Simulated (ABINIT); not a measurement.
# WS2 (Tungstenite): a self-consistent loop beyond G0W0, cycle by cycle, part 3 of 3

How far does self-consistency move the gap of WS2 (Tungstenite)?

ABINIT 10.8.3; LDA and many-body steps on it, plane waves. Known limits of the many-body steps: not at the basis limit; no spin-orbit coupling; coarse k mesh.

So far. Step 8 (evGW0, cycle 4): Against the cycle before, the gap moves by −0.004 eV. Step 11 (evGW, cycle 1): Against G0W0 in ABINIT (3×3×1 mesh, 346 bands, screening to 179.6 eV, Godby-Needs plasmon pole), the gap moves by +0.153 eV.

## 13. Screening, 3×3×1 mesh, 346 bands, screening to 179.6 eV

This step: RPA screening on LDA from quasiparticle energies, plane waves, norm-conserving pseudopotentials.

run.abi

```
acell 3*1.0 Angstrom
rprim 
  3.153199999992 0.000000000002 0.000000000000
  -1.576599999998 2.730751303206 0.000000000000
  0.000000000000 0.000000000000 12.323000000000
ntypat 2
znucl 74 16
natom 6
typat 1 1 2 2 2 2
xred 
  0.333333333333 0.666666666667 0.250000000000
  0.666666666667 0.333333333333 0.750000000000
  0.333333333333 0.666666666667 0.622500000000
  0.666666666667 0.333333333333 0.122500000000
  0.333333333333 0.666666666667 0.877500000000
  0.666666666667 0.333333333333 0.377500000000
pp_dirpath "pseudos"
pseudos "W.upf, S.upf"
ecut 29
ngkpt 3 3 1
nshiftk 1
shiftk 0 0 0
kptopt 1
chksymbreak 0
istwfk *1
occopt 1
irdwfk 1
optdriver 3
nband 346
ecuteps 6.6
inclvkb 2
awtr 1
symchi 1
irdqps 1
gwcalctyp 10
nqptdm 2
qptdm 
  0.3333333333 0.0000000000 0.0000000000
  0.3333333333 0.3333333333 0.0000000000
indata_prefix "in"
outdata_prefix "out"
tmpdata_prefix "tmp"
```

mrgscr.stdin

```
2
merged
q0_SCR
out_SCR
1
```

Started as:

```
OMP_NUM_THREADS=1 mpirun -n 4 abinit run.abi > log; mrgscr < mrgscr.stdin
```

Numbers of over 12 decimals in the logs are rounded to 6 here.

What it wrote:

```text
.Version 10.8.3 of ABINIT. v10.8.2 released Aug 2026.

 Symmetries : space group P6_3/m m c (#194); Bravais hP (primitive hexag.)
[... echo of the input left out ...]
== DATASET  1 ==================================================================
-   mpi_nproc: 4, omp_nthreads: 1 (-1 if OMP is not activated)

--- !DatasetInfo
iteration_state: {dtset: 1, }
dimensions: {natom: 6, nkpt: 3, mband: 346, nsppol: 1, nspinor: 1, nspden: 1, mpw: 5373, }
cutoff_energies: {ecut:  29.0, pawecutdg:  -1.0, }
[...]
q-point number  2        q = ( 0.333333, 0.333333, 0.000000) [r.l.u.]
--------------------------------------------------------------------------------
[... chi0 elements left out ...]
  Average fulfillment of the sum rule on Im[epsilon] for q-point    3 :     91.50  [%]

== END DATASET(S) ==============================================================
================================================================================

 -outvars: echo values of variables after computation  --------
           etotal      0.0000000000E+00
            nband         346
             nkpt           3
          spgroup         194
 [... the other variables as echoed above ...]

 Calculation completed.
```

Run time: 39 s. Hardware: 4 MPI ranks of Arm Neoverse V1, shared host; peak memory 1.1 GiB.

This step gave:

| Property | Result |
| --- | --- |
| plasma frequency | 25.99 eV |
| plane waves in the screening matrix | 573 |

This screening reads the quasiparticle levels of the cycle before.

## 14. evGW, cycle 2

This step: evGW on LDA, plane waves, norm-conserving pseudopotentials.

run.abi: that of step 13 with these lines changed.

```diff
@@ -27,14 +27,20 @@
 irdwfk 1
-optdriver 3
+optdriver 4
 nband 346
-ecuteps 6.6
-inclvkb 2
-awtr 1
-symchi 1
-irdqps 1
 gwcalctyp 10
-nqptdm 2
-qptdm 
+ecutsigx 29
+symsigma 1
+nkptgw 3
+kptgw 
+  0.0000000000 0.0000000000 0.0000000000
   0.3333333333 0.0000000000 0.0000000000
   0.3333333333 0.3333333333 0.0000000000
+bdgw 
+  13 32
+  13 32
+  13 32
+ecuteps 6.6
+irdscr 1
+ppmodel 1
+irdqps 1
 indata_prefix "in"
```

Started as:

```
OMP_NUM_THREADS=1 mpirun -n 4 abinit run.abi > log
```

What it wrote:

```text
.Version 10.8.3 of ABINIT. v10.8.2 released Aug 2026.

 Symmetries : space group P6_3/m m c (#194); Bravais hP (primitive hexag.)
[... echo of the input left out ...]
== DATASET  1 ==================================================================
-   mpi_nproc: 4, omp_nthreads: 1 (-1 if OMP is not activated)

--- !DatasetInfo
iteration_state: {dtset: 1, }
dimensions: {natom: 6, nkpt: 3, mband: 346, nsppol: 1, nspinor: 1, nspden: 1, mpw: 5373, }
cutoff_energies: {ecut:  29.0, pawecutdg:  -1.0, }
[...]
Convergence of QP corrections
 >>>>> For spin  1 <<<<<
.  kptgw no:  1; Maximum DeltaE = ( -14.966  -0.000) for band index:  2
.  kptgw no:  2; Maximum DeltaE = (  -0.002  -0.000) for band index:  1
.  kptgw no:  3; Maximum DeltaE = (  -0.002   0.000) for band index:  2

== END DATASET(S) ==============================================================
================================================================================

 -outvars: echo values of variables after computation  --------
           etotal      0.0000000000E+00
            nband         346
             nkpt           3
          spgroup         194
 [... the other variables as echoed above ...]

 Calculation completed.
```

It took 5.9 min on 4 MPI ranks; peak memory 1.4 GiB.

Numbers from this step:

```
quasiparticle gap on the points computed              : 2.140 eV
gap of the density functional on the mesh             : 1.264 eV
k of the valence top                                  : 0, 0, 0
k of the conduction bottom                            : 0.3333, 0.3333, 0
least direct quasiparticle gap on the computed points : 2.660 eV
```

Against the cycle before, the gap moves by +0.000 eV.

## 15. Side by side

Times are wall times on 4 MPI ranks of Arm Neoverse V1, shared host, good to a factor of about two. A run's time includes the screening step that it read.

```csv
run,mesh,bands,screening cutoff (eV),DFT gap (eV),gap on the mesh (eV),direct (eV),ε∞ used,time
G0W0,3×3×1,346,179.6,1.264,1.987,2.506,17.69,2.1 min
"evGW0, cycle 1",3×3×1,346,179.6,1.264,2.190,2.700,17.69,7.3 min
"evGW0, cycle 2",3×3×1,346,179.6,1.264,2.054,2.571,17.69,7.2 min
"evGW0, cycle 3",3×3×1,346,179.6,1.264,2.074,2.589,17.69,7.2 min
"evGW0, cycle 4",3×3×1,346,179.6,1.264,2.070,2.586,17.69,7.2 min
"evGW, cycle 1",3×3×1,346,179.6,1.264,2.140,2.660,15.00,7.4 min
"evGW, cycle 2",3×3×1,346,179.6,1.264,2.140,2.660,14.73,7.4 min
```

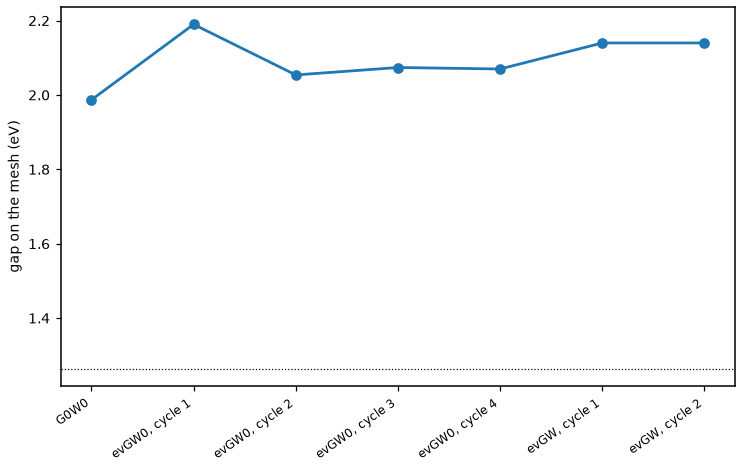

The gap through the cycles; the dotted line is the starting gap.

## 16. Outcome

| Item | Value |
| --- | --- |
| G0W0 | 1.987 eV |
| evGW0, cycle 1 | 2.190 eV |
| evGW0, cycle 2 | 2.054 eV |
| evGW0, cycle 3 | 2.074 eV |
| evGW0, cycle 4 | 2.070 eV |
| evGW, cycle 1 | 2.140 eV |
| evGW, cycle 2 | 2.140 eV |
| known limits | not at the basis limit; no spin-orbit coupling; coarse k mesh |

In words: Only the bands that the input lists are updated; the others, empty or deep, keep the functional's energies or take a rigid shift. The evGW loop starts from the last levels of evGW0, so its cycles and time come on top of those. evGW0 ends at 2.07 eV, +0.08 eV from G0W0, after 4 cycles that took 23 min beside the first screening; the last moved the gap by 0.004 eV. evGW ends at 2.14 eV, +0.15 eV from G0W0, after 2 cycles that took 15 min beside the first screening; the last moved the gap by 0.000 eV. The first cycle of evGW0 takes the full correction, without the factor Z, so it overshoots the one-shot value. Bands and cutoff are finite, so the gap is not at the basis limit. The miss can reach some tenths of an eV and take either sign; the mesh is an error of its own. In the G0W0 runs levels were corrected at 2 k points alone, so a gap called «on the mesh» is the least over those, and an edge elsewhere would be missed. A denser mesh or path gives a starting gap of 0.91 eV: the GW mesh misses a band edge, so its gaps are not the fundamental one. The 3×3×1 mesh is coarse for this cell, which bears on the long-range parts of exchange and screening. In the updated screening the q = 0 part is built from Kohn-Sham bands under a rigid shift, the other q from the quasiparticle levels. The many-body steps are scalar-relativistic: spin-orbit coupling is not in them.

[Paths, hosts, dates, memory and timing lines, banners, echoed tables and standing remarks are left out of the program output.]

[Logs are printed without paths, hosts, clocks, repeated set-up lines and the standing remarks that a program may print on its own settings, such as how far it seeks lower states.]

[Runs of the session that timed out or met a known fault of the program may be left out.]

[Hosts, paths, dates, database ids (printed as entryN), source tags and the programs' standing remarks are cut or masked in the printed files.]

[G0W0 gaps are taken among the corrected bands and points alone; a level outside them can change the order at an edge.]

[Where the unnamed code stands beside ABINIT at settings called matched, ABINIT's density can come from a denser mesh and the files from another edition; pairs whose starting gaps differed by over 0.03 eV were left out, so agreement reads better than it is.]
